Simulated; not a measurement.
Atomic calculation for Ac²⁺

Ac²⁺ (Z = 89, 87 electrons) in the configuration [Rn] 5f1 (high spin). Computed at this level: scalar-relativistic Kohn-Sham, LDA (Slater exchange, Perdew-Wang correlation), spin-polarised, spherical densities, finite nucleus (the in-house radial solver).

## Input file
```
Z 89
configuration [Rn] 5f1
relativity scalar-relativistic
functional lda,pw
spin polarised
nucleus finite rms 5.6697 fm
c 137.035999084
```

Energies in input and log are in hartree, lengths in bohr (the nuclear radius in fm).

Hardware: 1 CPU thread, shared host.

## The program's output
```
1s      1   1.0000       -3929.19050643
2s      1   1.0000        -725.77626448
2p      1   3.0000        -610.18278559
3s      1   1.0000        -181.22637808
3p      1   3.0000        -148.83771131
3d      1   5.0000        -119.14843437
4s      1   1.0000         -45.23896194
4p      1   3.0000         -34.63706372
4d      1   5.0000         -23.44307881
4f      1   7.0000         -11.39040682
5s      1   1.0000          -9.97605204
5p      1   3.0000          -6.76661932
5d      1   5.0000          -3.28564322
5f      1   1.0000          -0.37754650
6s      1   1.0000          -1.87600392
6p      1   3.0000          -1.13693185
1s      2   1.0000       -3929.19054202
2s      2   1.0000        -725.77623693
2p      2   3.0000        -610.18276943
3s      2   1.0000        -181.22468877
3p      2   3.0000        -148.83598592
3d      2   5.0000        -119.14707602
4s      2   1.0000         -45.23765573
4p      2   3.0000         -34.63587896
4d      2   5.0000         -23.44181061
4f      2   7.0000         -11.38858079
5s      2   1.0000          -9.96960102
5p      2   3.0000          -6.75781219
5d      2   5.0000          -3.27354637
5f      2   0.0000          -0.36271584
6s      2   1.0000          -1.85923870
6p      2   3.0000          -1.12153823
Etot -25677.737864143113
Ekin 29765.464762266667
Encl -64616.55289566324
Eh 9604.936494819369
Exc -431.5862255659084
err 8.480665929974932e-09
it 15
```

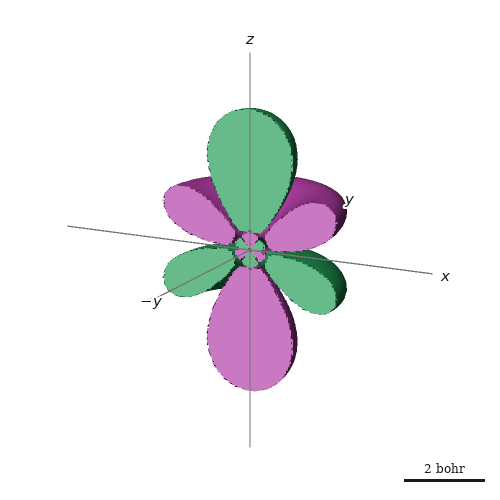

**Figure 1.** One occupied orbital of up spin is shown. The surface of constant |ψ| that holds about 80 % of the electron is drawn, green where ψ is positive and pink where it is negative, with the half in front of the xz plane cut away and the cut face painted. The radial function comes from the spherical calculation and is multiplied by a real spherical harmonic; the overall sign is chosen so that the largest lobe of P(r) is positive; at the scalar-relativistic level it is the large component. It is 5f(z³) of up spin. It has the nodal plane xy and two cones about z and 1 radial node, at r = 0.474 bohr. The outermost maximum of P² lies at 1.29 bohr, ⟨r⟩ = 1.96 bohr, 90 % of the charge lies within 3.33 bohr, and the eigenvalue is −10.3 eV, with 1 electron in the shell for this spin.

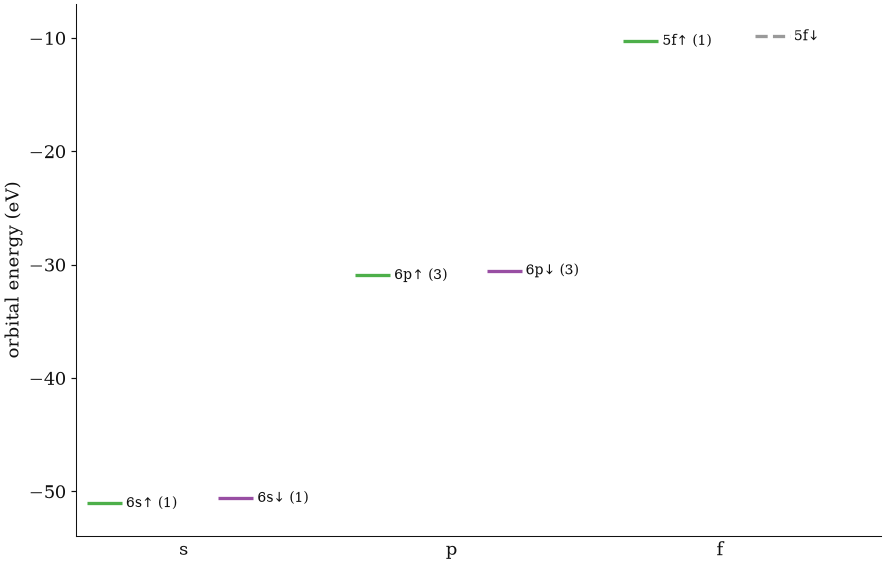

**Figure 2.** The outer levels are drawn by angular momentum (occupations in brackets, up spins at the left of each column and down spins at the right, empty levels dashed). The highest occupied level is 5f up at −10.3 eV. From the top down the occupied levels run 5f up (−10.3 eV), 6p down (−30.5 eV), 6p up (−30.9 eV), 6s down (−50.6 eV), 6s up (−51.0 eV). The lowest empty level drawn is 5f down at −9.87 eV. The largest exchange splitting (down less up) among the shells drawn in both spins is that of 6s, 0.456 eV.

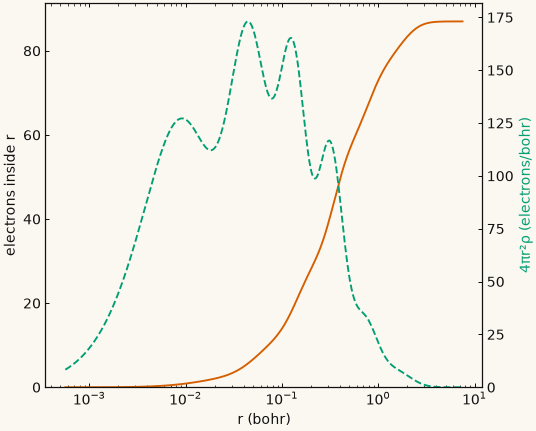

**Figure 3.** The number of electrons inside radius r (solid) and the radial density 4πr²ρ (dashed). The count levels off at 87 electrons. Half of them lie within 0.342 bohr, 90 % within 1.36 bohr and 99 % within 2.83 bohr. The radial density has minima at 0.0183, 0.0784 and 0.220 bohr, where the count stands at 1.9, 10.9 and 30.1; these part the shells that the density resolves.

## Summary

| quantity | value |
| --- | --- |
| outcome | converged |
| total energy | −25677.7379 hartree |
| kinetic energy | 29765.4648 hartree |
| electron–nucleus energy | −64616.5529 hartree |
| Hartree energy | 9604.9365 hartree |
| exchange–correlation energy | −431.586226 hartree |
| radius at density 0.001 e/bohr³ | 3.94 bohr |
| SCF iterations | 15 |

Time and hardware: the run behind this took 0.41 s of wall time on one thread (processor not recorded).
